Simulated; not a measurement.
## C₂Ti₂: geometry relaxation (part 1 of 2)

System: C₂Ti₂, multiplicity 3.
Method: UKS PBE0-D4/def2-SVP.

The geometry: PBE0-D4/def2-SVP start. Figures and captions count atoms from 1; the log counts them from 0 in places.

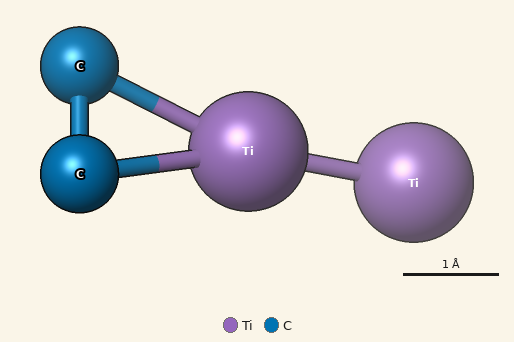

Fig. 1: The starting structure (ball-and-stick view, seen at a tilt). Sticks mark near contacts. Bond lengths as drawn: C–C 1.28 Å, C–Ti 2.02 Å and Ti–Ti 1.88 Å.

The input:
```yaml
crystal:
  periodic: [false, false, false]
  atoms:
    - {symbol: Ti, position_ang: [-0.816691, -0.563588, -2.149448]}
    - {symbol: Ti, position_ang: [-0.168810, -0.116792, -0.443590]}
    - {symbol: C, position_ang: [0.208714, -0.179714, 1.541267]}
    - {symbol: C, position_ang: [0.776778, 0.860104, 1.051781]}
basis:
  gaussian: {orbitals: def2-SVP}
magnetization: {spin_polarized: true, initial_magnetization: 2}
hamiltonian: {xc: pbe0, dispersion: d4}
scf: {omitted_lower_state_checks: [starts]}
output: {orbitals: {seedname: orbitals}}
relax: {f_tol: 0.02, max_steps: 100}
```

Launch command:
```bash
dft run in.yaml --threads 4 --pin off --events-out ev --progress --plain --max-ram 3916MiB
```

Log:
```
Functional definition: PBE0
  name "PBE0"
  cite "Adamo & Barone, J. Chem. Phys. 110, 6158 (1999) doi:10.1063/1.478522"
  cite "Perdew, Burke & Ernzerhof, Phys. Rev. Lett. 77, 3865 (1996) doi:10.1103/PhysRevLett.77.3865"
  parent pbe
  parameter a = 0.25
  parameter kappa = 0.804
  parameter beta = 0.06672455060314922
  exchange = (1 - a)*pbe_x(kappa = kappa, mu = beta*pi^2/3) + a*exact_x
  correlation = pbe_c(beta = beta)
these checks for a lower state are left out or cut short: starts
1129 factors; integrals over basis functions are off by at most 2.7e-4 eV
mean field evaluation 1: about -48259.5494 eV, gradient 5.2e1 eV
mean field evaluation 2: about -47646.3835 eV, gradient 2.6e2 eV
mean field evaluation 4: about -48255.9323 eV, gradient 5.9e1 eV
mean field evaluation 8: about -48274.1092 eV, gradient 5.1e-1 eV
mean field evaluation 16: about -48274.2006 eV, gradient 7.5e-2 eV
mean field evaluation 32: about -48274.2013 eV, gradient 9.8e-4 eV
mean field -48274.20131426 eV, -1774.0441768702 hartree, gradient 1.1e-7 eV, S^2 2.028200; 0 other end points of the search recorded, 0 dependent functions left out
the calculation of the forces begins
reference -48274.20135783 eV, -1774.0441784713 hartree; 29, 27 occupied and 61, 63 virtual orbitals, 1129 factors
relax step   1: F+E_penalty+E_count = -48274.30375516 eV  Δ(F+E_penalty+E_count) = +0.000e0 eV  max|allowed force component| = 8.215e-1 eV/Å  Δτ_max = 0.0000 Å  (212 SCF iters, accepted)
these checks for a lower state are left out or cut short: starts, cluster_reference, orbital_swaps, neighbouring_geometries, increment
1129 factors; integrals over basis functions are off by at most 2.8e-4 eV
mean field evaluation 64: about -48274.2197 eV, gradient 3.1e-6 eV
mean field -48274.21969950 eV, -1774.0448525152 hartree, gradient 1.4e-7 eV, S^2 2.037077; 0 other end points of the search recorded, 0 dependent functions left out
[... from here on the field's lines of each further geometry are left out, up to the last ...]
relax step   2: F+E_penalty+E_count = -48274.32155501 eV  Δ(F+E_penalty+E_count) = -1.780e-2 eV  max|allowed force component| = 2.989e-1 eV/Å  Δτ_max = 0.0251 Å  (189 SCF iters, accepted)
relax step   3: F+E_penalty+E_count = -48274.32455814 eV  Δ(F+E_penalty+E_count) = -3.003e-3 eV  max|allowed force component| = 1.323e-1 eV/Å  Δτ_max = 0.0115 Å  (190 SCF iters, accepted)
relax step   4: F+E_penalty+E_count = -48274.32500398 eV  Δ(F+E_penalty+E_count) = -4.458e-4 eV  max|allowed force component| = 2.478e-2 eV/Å  Δτ_max = 0.0047 Å  (205 SCF iters, accepted)
relax step   5: F+E_penalty+E_count = -48274.32501081 eV  Δ(F+E_penalty+E_count) = -6.835e-6 eV  max|allowed force component| = 9.642e-4 eV/Å  Δτ_max = 0.0002 Å  (186 SCF iters, accepted)
relax step   6: F+E_penalty+E_count = -48274.32572738 eV  Δ(F+E_penalty+E_count) = -7.166e-4 eV  max|allowed force component| = 4.131e-2 eV/Å  Δτ_max = 0.0341 Å  (232 SCF iters, accepted)
relax step   7: F+E_penalty+E_count = -48274.32597204 eV  Δ(F+E_penalty+E_count) = -2.447e-4 eV  max|allowed force component| = 3.016e-2 eV/Å  Δτ_max = 0.0048 Å  (223 SCF iters, accepted)
relax step   8: F+E_penalty+E_count = -48274.32948175 eV  Δ(F+E_penalty+E_count) = -3.510e-3 eV  max|allowed force component| = 1.400e-1 eV/Å  Δτ_max = 0.0888 Å  (195 SCF iters, accepted)
relax step   9: F+E_penalty+E_count = -48274.33352029 eV  Δ(F+E_penalty+E_count) = -4.039e-3 eV  max|allowed force component| = 1.057e-1 eV/Å  Δτ_max = 0.1037 Å  (197 SCF iters, accepted)
relax step  10: F+E_penalty+E_count = -48274.34605967 eV  Δ(F+E_penalty+E_count) = -1.254e-2 eV  max|allowed force component| = 4.428e-1 eV/Å  Δτ_max = 0.1385 Å  (237 SCF iters, accepted)
relax step  11: F+E_penalty+E_count = -48274.49109392 eV  Δ(F+E_penalty+E_count) = -1.450e-1 eV  max|allowed force component| = 1.160e0 eV/Å  Δτ_max = 0.1949 Å  (292 SCF iters, accepted)
relax step  12: F+E_penalty+E_count = -48274.95541223 eV  Δ(F+E_penalty+E_count) = -4.643e-1 eV  max|allowed force component| = 1.196e0 eV/Å  Δτ_max = 0.1948 Å  (565 SCF iters, accepted)
relax step  13: F+E_penalty+E_count = -48275.12176149 eV  Δ(F+E_penalty+E_count) = -1.663e-1 eV  max|allowed force component| = 8.777e-1 eV/Å  Δτ_max = 0.1950 Å  (479 SCF iters, accepted)
relax step  14: F+E_penalty+E_count = -48275.18483117 eV  Δ(F+E_penalty+E_count) = -6.307e-2 eV  max|allowed force component| = 5.088e-1 eV/Å  Δτ_max = 0.1371 Å  (390 SCF iters, accepted)
relax step  15: F+E_penalty+E_count = -48275.28419461 eV  Δ(F+E_penalty+E_count) = -9.936e-2 eV  max|allowed force component| = 6.466e-1 eV/Å  Δτ_max = 0.1962 Å  (351 SCF iters, accepted)
relax step  16: F+E_penalty+E_count = -48275.47386390 eV  Δ(F+E_penalty+E_count) = -1.897e-1 eV  max|allowed force component| = 8.722e-1 eV/Å  Δτ_max = 0.1949 Å  (313 SCF iters, accepted)
relax step  17: F+E_penalty+E_count = -48275.76366800 eV  Δ(F+E_penalty+E_count) = -2.898e-1 eV  max|allowed force component| = 9.625e-1 eV/Å  Δτ_max = 0.1949 Å  (171 SCF iters, accepted)
relax step  18: F+E_penalty+E_count = -48276.10236871 eV  Δ(F+E_penalty+E_count) = -3.387e-1 eV  max|allowed force component| = 9.505e-1 eV/Å  Δτ_max = 0.1949 Å  (262 SCF iters, accepted)
relax step  19: F+E_penalty+E_count = -48276.32971192 eV  Δ(F+E_penalty+E_count) = -2.273e-1 eV  max|allowed force component| = 4.004e-1 eV/Å  Δτ_max = 0.1999 Å  (231 SCF iters, accepted)
relax step  20: F+E_penalty+E_count = -48276.36388936 eV  Δ(F+E_penalty+E_count) = -3.418e-2 eV  max|allowed force component| = 5.193e-1 eV/Å  Δτ_max = 0.0434 Å  (146 SCF iters, accepted)
relax step  21: F+E_penalty+E_count = -48276.40488977 eV  Δ(F+E_penalty+E_count) = -4.100e-2 eV  max|allowed force component| = 6.735e-1 eV/Å  Δτ_max = 0.0469 Å  (135 SCF iters, accepted)
relax step  22: F+E_penalty+E_count = -48276.41800466 eV  Δ(F+E_penalty+E_count) = -1.311e-2 eV  max|allowed force component| = 2.730e0 eV/Å  Δτ_max = 0.1990 Å  (299 SCF iters, accepted)
relax step  23: F+E_penalty+E_count = -48276.52827714 eV  Δ(F+E_penalty+E_count) = -1.103e-1 eV  max|allowed force component| = 6.744e-1 eV/Å  Δτ_max = 0.0939 Å  (238 SCF iters, accepted)
relax step  24: F+E_penalty+E_count = -48276.53570676 eV  Δ(F+E_penalty+E_count) = -7.430e-3 eV  max|allowed force component| = 5.192e-1 eV/Å  Δτ_max = 0.0705 Å  (221 SCF iters, accepted)
relax step  25: F+E_penalty+E_count = -48276.54557620 eV  Δ(F+E_penalty+E_count) = -9.869e-3 eV  max|allowed force component| = 3.324e-1 eV/Å  Δτ_max = 0.0319 Å  (203 SCF iters, accepted)
relax step  26: F+E_penalty+E_count = -48276.54820192 eV  Δ(F+E_penalty+E_count) = -2.626e-3 eV  max|allowed force component| = 3.041e-2 eV/Å  Δτ_max = 0.0094 Å  (210 SCF iters, accepted)
relax step  27: F+E_penalty+E_count = -48276.54842391 eV  Δ(F+E_penalty+E_count) = -2.220e-4 eV  max|allowed force component| = 2.485e-2 eV/Å  Δτ_max = 0.0033 Å  (203 SCF iters, accepted)
relax step  28: F+E_penalty+E_count = -48276.54894288 eV  Δ(F+E_penalty+E_count) = -5.190e-4 eV  max|allowed force component| = 3.704e-2 eV/Å  Δτ_max = 0.0160 Å  (207 SCF iters, accepted)
the calculation of the forces begins
reference -48276.43807279 eV, -1774.1263762301 hartree; 29, 27 occupied and 61, 63 virtual orbitals, 1129 factors
relax step  29: F+E_penalty+E_count = -48276.54899179 eV  Δ(F+E_penalty+E_count) = -4.891e-5 eV  max|allowed force component| = 7.785e-3 eV/Å  Δτ_max = 0.0024 Å  (194 SCF iters, accepted)
```

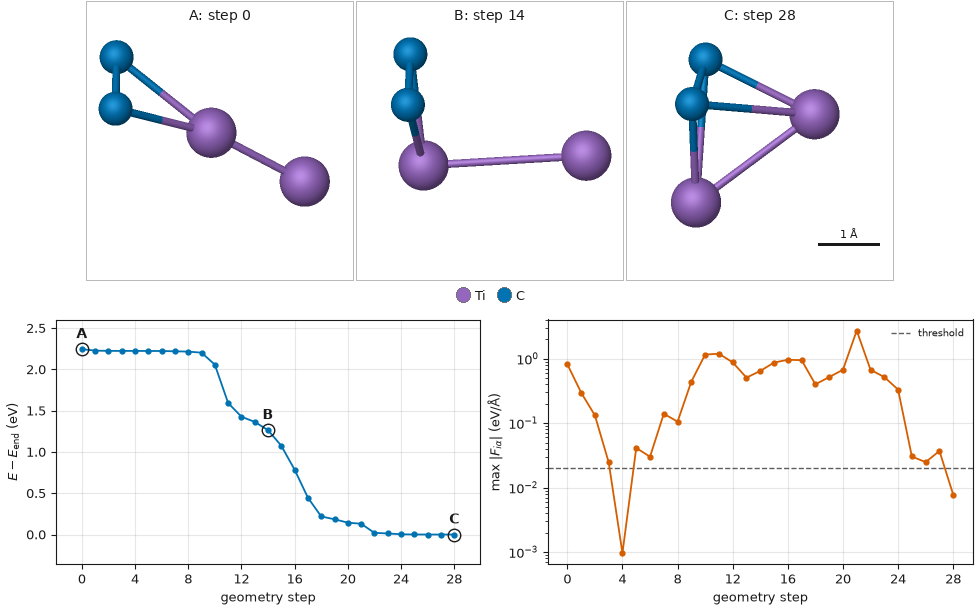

Fig. 2: Frames of the relaxation (ball-and-stick view, seen at a tilt) above the curves, on which the letters mark them (the first geometry is step 0 here and step 1 in the log).

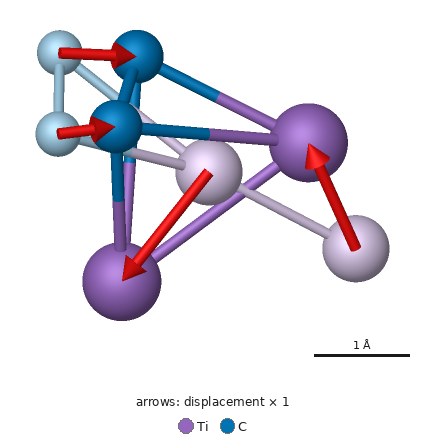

Fig. 3: Start (faint) and end (solid) with the displacements as red arrows, at true length (ball-and-stick view, seen at a tilt). The two geometries are laid on each other by the best rigid fit. The largest move after the best rigid fit is that of Ti2, 1.47 Å. Largest moves by element: Ti 1.47 Å, C 0.85 Å. Among the contacts that change: Ti1–C3 3.850 → 2.039 Å, Ti1–C4 3.849 → 2.422 Å, Ti1–Ti2 1.879 → 2.460 Å, Ti2–C3 2.021 → 2.374 Å. New bonds form: Ti1–C3 (3.85 → 2.04 Å), Ti1–C4 (3.85 → 2.42 Å). Among the angles that change: Ti1–Ti2–C3 161.6° → 49.9°, Ti1–Ti2–C4 161.5° → 65.5°, Ti2–C4–C3 71.5° → 91.9°. The energy falls by 2.245 eV in 28 geometry steps. The largest force component goes from 0.82 to 0.0078 eV/Å. (Atoms are counted from 1 in the order of the input.)

```
these checks for a lower state are left out or cut short: starts
1129 factors; integrals over basis functions are off by at most 7.1e-4 eV
mean field -48276.43803338 eV, -1774.1263747817 hartree, gradient 1.9e-7 eV, S^2 3.248103; 0 other end points of the search recorded, 0 dependent functions left out
the calculation of the forces begins
reference -48276.43807279 eV, -1774.1263762301 hartree; 29, 27 occupied and 61, 63 virtual orbitals, 1129 factors
Total energy: -48276.54903120 eV, -1774.1304538763 hartree
Atom 0 at    -0.896415    -0.264032    -1.202858 Å, force    -0.000735    -0.000400    -0.001539 eV/Å
Atom 1 at     1.329007    -0.601224    -0.210746 Å, force     0.005122    -0.006330    -0.003549 eV/Å
Atom 2 at    -0.718310     0.038054     0.806073 Å, force     0.003397     0.003052     0.000301 eV/Å
Atom 3 at     0.285709     0.827212     0.607540 Å, force    -0.007785     0.003678     0.004786 eV/Å
Dipole moment:     0.161640    -0.489652    -0.925470 e Å
Checks for a lower state left out: starts
```

Trajectory as extended XYZ (Å, eV, eV/Å), 29 frames, from step=1 to step=29:
```
4
Properties=species:S:1:pos:R:3:forces:R:3 step=1 energy=-48274.30376
Ti   -0.8167   -0.5636   -2.1494   -0.3121  -0.2153  -0.8215
Ti   -0.1688   -0.1168   -0.4436    0.2117   0.1457   0.5581
C     0.2087   -0.1797    1.5413    0.0966   0.1201   0.0906
C     0.7768    0.8601    1.0518    0.0038  -0.0505   0.1727
4
Properties=species:S:1:pos:R:3:forces:R:3 step=2 energy=-48274.32156
Ti   -0.8254   -0.5696   -2.1722   -0.1090  -0.0752  -0.2866
Ti   -0.1679   -0.1162   -0.4413    0.1135   0.0783   0.2989
C     0.2130   -0.1764    1.5511   -0.0162  -0.0268   0.0052
C     0.7803    0.8621    1.0624    0.0117   0.0238  -0.0175
4
Properties=species:S:1:pos:R:3:forces:R:3 step=3 energy=-48274.32456
Ti   -0.8294   -0.5724   -2.1827   -0.0228  -0.0158  -0.0597
Ti   -0.1664   -0.1151   -0.4374    0.0503   0.0347   0.1323
C     0.2141   -0.1757    1.5545   -0.0194  -0.0197  -0.0319
C     0.7817    0.8632    1.0656   -0.0081   0.0007  -0.0407
4
Properties=species:S:1:pos:R:3:forces:R:3 step=4 energy=-48274.32500
Ti   -0.8301   -0.5729   -2.1844    0.0013   0.0009   0.0037
Ti   -0.1647   -0.1139   -0.4332   -0.0016  -0.0011  -0.0043
C     0.2136   -0.1761    1.5532   -0.0134  -0.0246   0.0117
C     0.7813    0.8629    1.0645    0.0136   0.0248  -0.0111
4
Properties=species:S:1:pos:R:3:forces:R:3 step=5 energy=-48274.32501
Ti   -0.8301   -0.5729   -2.1843   -0.0001   0.0000   0.0000
Ti   -0.1647   -0.1139   -0.4333    0.0001   0.0000   0.0000
C     0.2134   -0.1763    1.5532    0.0005   0.0010  -0.0006
C     0.7814    0.8631    1.0644   -0.0005  -0.0009   0.0006
```
